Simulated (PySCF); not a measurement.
# C22H14: NMR shifts, electronic excitations

What do calculations give for the NMR shifts, electronic excitations of C22H14 (`c1ccc2cc3cc4cc5ccccc5cc4cc3cc2c1`)?

Programs: PySCF 2.14.0, with routines of our own; each step states its level. All values are computed. Atoms count from 0.

**Experimental background.**

All values except the earlier ionisation energy come from laser-desorbed molecules cooled in a supersonic argon jet. Two-colour resonant ionisation places the S₁←S₀ origin band at 18657 cm⁻¹ [1]. Two-colour ZEKE photoelectron spectroscopy through this origin gives an adiabatic ionisation energy of 53266 ± 7 cm⁻¹, corrected for the shift caused by the delayed field [1]. The same paper finds this in agreement with an earlier experimental value, which it quotes as 6.589 ± 0.001 eV [1]. The earlier value is nevertheless about 15 meV lower, a gap well outside the stated uncertainties.

IR-UV ion dip spectroscopy shows its strongest band at 897.9 cm⁻¹, the out-of-plane bend of the solo CH groups on the inner rings, and the corresponding bend of the quartet hydrogens on the outer rings at 730.2 cm⁻¹ [2]. A band at 574.5 cm⁻¹ has only about 2% of the strongest band's intensity [2]. The S₁ origin lies below the vertical excitation energy because the excited molecule relaxes, and the CH bends lie roughly 1–2% below their harmonic values.

In the S₁ state, fundamentals are assigned at 263 cm⁻¹ (mode 18, Ag) and 83 cm⁻¹ (mode 33, B₁g), alongside scaled calculated frequencies [1]. Bands at 199 and 342 cm⁻¹ are assigned likewise to the B₃u modes 101 and 100 [1]. These two assignments are doubtful: in a centrosymmetric molecule, parity forbids one-photon excitation of a single u quantum on an allowed g→u transition, even with vibronic coupling.

Sources

[1] "Far-Infrared Spectroscopy of Cationic Polycyclic Aromatic Hydrocarbons: Zero Kinetic Energy Photoelectron Spectroscopy of Pentacene Vaporized from Laser Desorption" (2012, arXiv:1210.6856)
[2] "Anharmonicity in the mid-infrared spectra of polycyclic aromatic hydrocarbons: Molecular beam spectroscopy and calculations" (2019, arXiv:1907.09351)

This is context; the session makes no direct comparison.

### Step 1. The starting structure

36 atoms, charge 0, multiplicity 1; geometry from: GFN2-xTB.

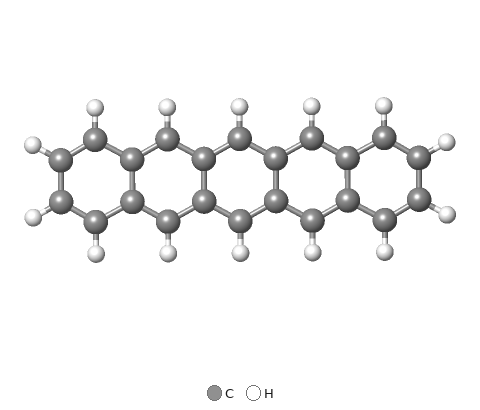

The starting geometry (carbon grey, hydrogen white).

### Step 2. NMR shifts: GIAO B3LYP/6-31G*

What the job is given:

```
{"job": {"kind": "nmr", "basis": "6-31G*", "pop": false, "xc": "B3LYP", "scf": {"guess": "minao"}}, "charge": 0, "multiplicity": 1}
C      6.035903     0.219251    -0.914133
C      6.002052     1.172350     0.132472
C      4.827121     1.501823     0.727437
C      3.604274     0.902952     0.315534
C      2.394407     1.221078     0.905368
C      1.191135     0.625225     0.493807
C     -0.032868     0.941586     1.082149
C     -1.224781     0.346225     0.670407
C     -2.460030     0.659719     1.260341
C     -3.638489     0.066118     0.845209
C     -4.893367     0.379381     1.437817
C     -6.036039    -0.218503     1.013586
C     -6.002241    -1.171390    -0.033202
C     -4.827638    -1.500303    -0.629192
C     -3.604865    -0.900801    -0.217798
C     -2.394383    -1.220480    -0.805410
C     -1.191062    -0.624552    -0.394857
C      0.032541    -0.940705    -0.984185
C      1.224360    -0.345243    -0.572085
C      2.459721    -0.659499    -1.161191
C      3.637639    -0.063536    -0.747918
C      4.893016    -0.377883    -1.338834
H      6.984940    -0.024255    -1.369164
H      6.926285     1.631076     0.451214
H      4.793723     2.228659     1.526825
H      2.369074     1.949124     1.705043
H     -0.059133     1.668796     1.882162
H     -2.485406     1.388478     2.059275
H     -4.911740     1.107027     2.236741
H     -6.985431     0.024181     1.468213
H     -6.927036    -1.629883    -0.350765
H     -4.794738    -2.226752    -1.428955
H     -2.368797    -1.947594    -1.605477
H      0.058367    -1.669301    -1.783211
H      2.485307    -1.386388    -1.961751
H      4.911827    -1.104226    -2.138846
```

With the program's defaults for keys left out, this is: GIAO B3LYP/6-31G* NMR shielding, non-relativistic, gas phase.

Run with:

```console
> OMP_NUM_THREADS=1 python large_run.py task.json out
```

This one command runs all jobs of the session in turn.

Standard output:

```text
final grid: 288883 points
cycle   1  E = -846.6697646308  dE =  4.591e+00  |g| = 5.975e-01  |ddm| = 7.332e+00
cycle   2  E = -846.6951405304  dE = -2.538e-02  |g| = 5.379e-01  |ddm| = 1.637e+00
cycle   3  E = -846.7762157525  dE = -8.108e-02  |g| = 8.766e-02  |ddm| = 8.331e-01
cycle   4  E = -846.7770417495  dE = -8.260e-04  |g| = 6.527e-02  |ddm| = 1.828e-01
cycle   5  E = -846.7783370232  dE = -1.295e-03  |g| = 1.381e-02  |ddm| = 9.298e-02
cycle   6  E = -846.7783882634  dE = -5.124e-05  |g| = 5.159e-03  |ddm| = 2.398e-02
cycle   7  E = -846.7783929596  dE = -4.696e-06  |g| = 4.074e-04  |ddm| = 5.484e-03
cycle   8  E = -846.7783946463  dE = -1.687e-06  |g| = 3.407e-04  |ddm| = 8.858e-04
cycle   9  E = -846.7783942997  dE =  3.467e-07  |g| = 1.250e-04  |ddm| = 5.699e-04
cycle  10  E = -846.7783940946  dE =  2.050e-07  |g| = 4.474e-05  |ddm| = 2.172e-04
converged SCF energy = -846.7783940946

GIAO shielding tensors (ppm)
atom      isotropic    diamagn.    paramagn.     s11        s22        s33       span
  0 C       73.486     251.108    -177.623    -20.649     63.400    177.706    198.356
  1 C       73.508     250.951    -177.443    -20.534     63.273    177.785    198.320
  2 C       69.275     263.040    -193.765    -19.941     65.486    162.278    182.219
  3 C       68.430     253.677    -185.247    -12.152     20.536    196.905    209.057
  4 C       69.608     271.345    -201.737     -4.786     62.562    151.047    155.832
  5 C       70.010     257.529    -187.519     -8.380     18.368    200.040    208.420
  6 C       69.423     272.439    -203.016     -4.756     61.413    151.612    156.368
  7 C       70.013     257.511    -187.497     -8.311     18.279    200.072    208.383
  8 C       69.593     271.356    -201.763     -4.755     62.467    151.067    155.822
  9 C       68.448     253.669    -185.220    -12.040     20.522    196.863    208.903
 10 C       69.254     262.980    -193.726    -19.944     65.356    162.350    182.294
 11 C       73.476     251.004    -177.527    -20.649     63.376    177.702    198.352
 12 C       73.485     250.973    -177.488    -20.566     63.255    177.765    198.330
 13 C       69.302     263.231    -193.928    -19.885     65.466    162.325    182.210
 14 C       68.457     253.771    -185.313    -12.088     20.559    196.901    208.989
 15 C       69.649     271.504    -201.856     -4.699     62.530    151.115    155.815
 16 C       70.023     257.612    -187.589     -8.334     18.313    200.088    208.422
 17 C       69.447     272.625    -203.178     -4.746     61.511    151.577    156.323
 18 C       69.991     257.598    -187.607     -8.379     18.312    200.040    208.418
 19 C       69.598     271.509    -201.910     -4.758     62.448    151.106    155.864
 20 C       68.458     253.741    -185.283    -12.025     20.547    196.852    208.877
 21 C       69.248     263.165    -193.917    -19.968     65.358    162.354    182.322
 22 H       25.032      21.359       3.673     20.385     26.029     28.683      8.297
 23 H       25.042      21.227       3.815     20.390     26.041     28.694      8.305
 24 H       24.489      30.975      -6.487     18.739     24.951     29.776     11.037
 25 H       23.799      36.229     -12.430     15.874     24.694     30.830     14.956
 26 H       23.473      37.416     -13.943     14.800     24.597     31.021     16.222
 27 H       23.801      36.230     -12.429     15.872     24.699     30.833     14.961
 28 H       24.492      30.966      -6.474     18.742     24.957     29.778     11.037
 29 H       25.033      21.222       3.811     20.385     26.031     28.682      8.297
 30 H       25.041      21.326       3.715     20.388     26.043     28.692      8.304
 31 H       24.489      31.214      -6.725     18.741     24.954     29.771     11.031
 32 H       23.805      36.512     -12.706     15.870     24.704     30.843     14.973
 33 H       23.467      37.689     -14.222     14.796     24.595     31.012     16.216
 34 H       23.801      36.499     -12.698     15.870     24.699     30.833     14.963
 35 H       24.494      31.223      -6.729     18.741     24.959     29.782     11.041
```

It took 72 s on 1 thread of Arm Neoverse V1, shared host; peak memory 0.79 GiB.

Shifts follow as δ = σ(reference) − σ, with reference shieldings (ppm) from runs at the same level and on the same kind of geometry: 1H TMS 32.51, 13C TMS 191.9. The references are single molecules in the gas phase. Atoms listed in one row are averaged.

| atoms | environment | σ (ppm) | δ (ppm) |
| --- | --- | --- | --- |
| C3, C9, C14, C20 | ring-fusion aromatic carbon | 68.4 | 123.5 |
| C2, C10, C13, C21 | aromatic CH | 69.3 | 122.6 |
| C6, C17 | aromatic CH | 69.4 | 122.5 |
| C4, C8, C15, C19 | aromatic CH | 69.6 | 122.3 |
| C5, C7, C16, C18 | ring-fusion aromatic carbon | 70.0 | 121.9 |
| C0, C1, C11, C12 | aromatic CH | 73.5 | 118.4 |
| H26, H33 | hydrogen on an aromatic CH | 23.47 | 9.04 |
| H25, H27, H32, H34 | hydrogen on an aromatic CH | 23.80 | 8.70 |
| H24, H28, H31, H35 | hydrogen on an aromatic CH | 24.49 | 8.02 |
| H22, H23, H29, H30 | hydrogen on an aromatic CH | 25.04 | 7.47 |

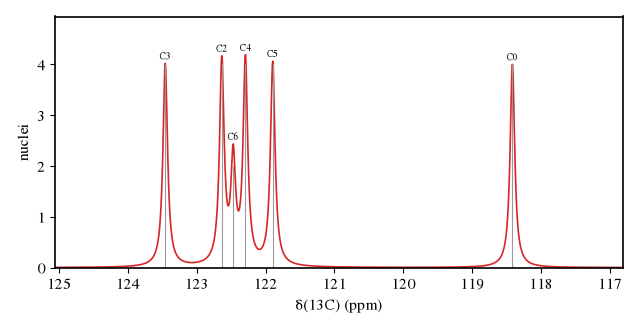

13C lines at the computed shifts, without couplings. Lines are broadened to a width of 0.08 ppm (Lorentzian).

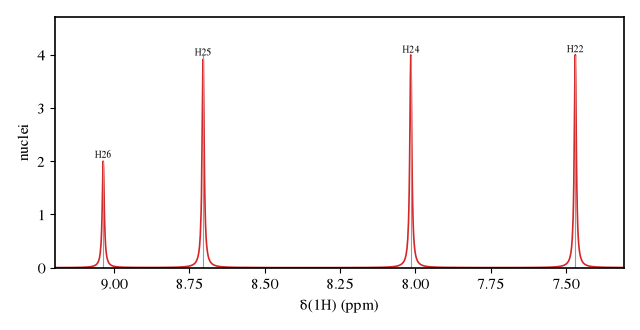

1H lines at the computed shifts, without couplings. Lines are broadened to a width of 0.01 ppm (Lorentzian).

Ring of atoms C0, C1, C2, C3, C20, C21: NICS(0) -7.1, NICS(1) -9.4, NICS(1)zz -22.1 ppm (means of both faces).

Ring of atoms C3, C4, C5, C18, C19, C20: NICS(0) -12.0, NICS(1) -13.5, NICS(1)zz -33.6 ppm (means of both faces).

Ring of atoms C5, C6, C7, C16, C17, C18: NICS(0) -13.3, NICS(1) -14.7, NICS(1)zz -37.0 ppm (means of both faces).

### Step 3. Electronic excitations: TDDFT B97-D/cc-pVDZ

What the job is given:

```
{"job": {"kind": "uv", "basis": "cc-pVDZ", "grid": 1, "kgrid": 0, "vcut": null, "nstates": 10, "ntriplets": 2, "tda": false, "delta": [], "pop": false, "xc": "B97-D", "scf": {"max_cycle": 55}}, "charge": 0, "multiplicity": 1}
C      4.828722     0.175401    -0.731306
C      4.801642     0.937880     0.105978
C      3.861697     1.201458     0.581950
C      2.883419     0.722362     0.252427
C      1.915526     0.976862     0.724294
C      0.952908     0.500180     0.395046
C     -0.026294     0.753269     0.865719
C     -0.979825     0.276980     0.536326
C     -1.968024     0.527775     1.008273
C     -2.910791     0.052894     0.676167
C     -3.914694     0.303505     1.150254
C     -4.828831    -0.174802     0.810869
C     -4.801793    -0.937112    -0.026562
C     -3.862110    -1.200242    -0.503354
C     -2.883892    -0.720641    -0.174238
C     -1.915506    -0.976384    -0.644328
C     -0.952850    -0.499642    -0.315886
C      0.026033    -0.752564    -0.787348
C      0.979488    -0.276194    -0.457668
C      1.967777    -0.527599    -0.928953
C      2.910111    -0.050829    -0.598334
C      3.914413    -0.302306    -1.071067
H      5.587952    -0.019404    -1.095331
H      5.541028     1.304861     0.360971
H      3.834978     1.782927     1.221460
H      1.895259     1.559299     1.364034
H     -0.047306     1.335037     1.505730
H     -1.988325     1.110782     1.647420
H     -3.929392     0.885622     1.789393
H     -5.588345     0.019345     1.174570
H     -5.541629    -1.303906    -0.280612
H     -3.835790    -1.781402    -1.143164
H     -1.895038    -1.558075    -1.284382
H      0.046694    -1.335441    -1.426569
H      1.988246    -1.109110    -1.569401
H      3.929462    -0.883381    -1.711077
```

Method: TDDFT B97-D/cc-pVDZ, vertical, gas phase, core orbitals frozen in the response.

Standard output:

```text
nearly dependent basis: matrix products in double precision
final grid: 131189 points
cycle   1  E = -840.8761959506  dE =  2.032e+01  |g| = 1.879e+00  |ddm| = 1.279e+02
cycle   2  E = -840.2048944620  dE =  6.713e-01  |g| = 2.621e+00  |ddm| = 6.258e+01
cycle   3  E = -841.8233007583  dE = -1.618e+00  |g| = 3.797e-01  |ddm| = 2.204e+01
cycle   4  E = -841.8479693038  dE = -2.467e-02  |g| = 1.710e-01  |ddm| = 5.284e+00
cycle   5  E = -841.8533499884  dE = -5.381e-03  |g| = 7.650e-02  |ddm| = 1.243e+00
cycle   6  E = -841.8546960231  dE = -1.346e-03  |g| = 2.166e-02  |ddm| = 3.972e-01
cycle   7  E = -841.8548080857  dE = -1.121e-04  |g| = 8.941e-03  |ddm| = 1.631e-01
cycle   8  E = -841.8548254622  dE = -1.738e-05  |g| = 1.524e-03  |ddm| = 5.154e-02
cycle   9  E = -841.8548251822  dE =  2.800e-07  |g| = 1.737e-03  |ddm| = 1.349e-02
cycle  10  E = -841.8548260809  dE = -8.986e-07  |g| = 1.930e-04  |ddm| = 5.937e-03
cycle  11  E = -841.8548260908  dE = -9.982e-09  |g| = 4.668e-05  |ddm| = 2.227e-03
converged SCF energy = -841.8548260908

Static polarisability (au): isotropic 183.821, principal 63.597 149.396 338.471

Singlet excitations
state   eV       nm        f      main configurations
  1   2.1612    573.7   0.02451   H->L 0.99
  2   3.7637    329.4   0.00000   H-1->L 0.67, H->L+1 0.33
  3   4.4143    280.9   0.00000   H->L+1 0.65, H-1->L 0.32
  4   4.7727    259.8   0.00003   H->L+2 0.50, H-2->L 0.50
  5   4.8423    256.0   0.00003   H-4->L 0.95
  6   4.8498    255.6   0.00000   H-3->L 0.95
  7   5.1685    239.9   0.00001   H-5->L 1.00
  8   5.4041    229.4   0.00000   H-6->L 0.56, H->L+3 0.36
  9   5.4610    227.0   0.00005   H->L+4 1.00
 10   5.5867    221.9   0.00020   H->L+3 0.49, H->L+5 0.38, H-6->L 0.12

Triplet excitations (Tamm-Dancoff, eV): 1.3671 3.3795
```

It took 74 s on 1 thread of Arm Neoverse V1, shared host; peak memory 0.74 GiB.

The run ended normally, but its values are not to be used for the molecule: all coordinates were scaled by 0.8.

(Part 1 of 2 ends here.)
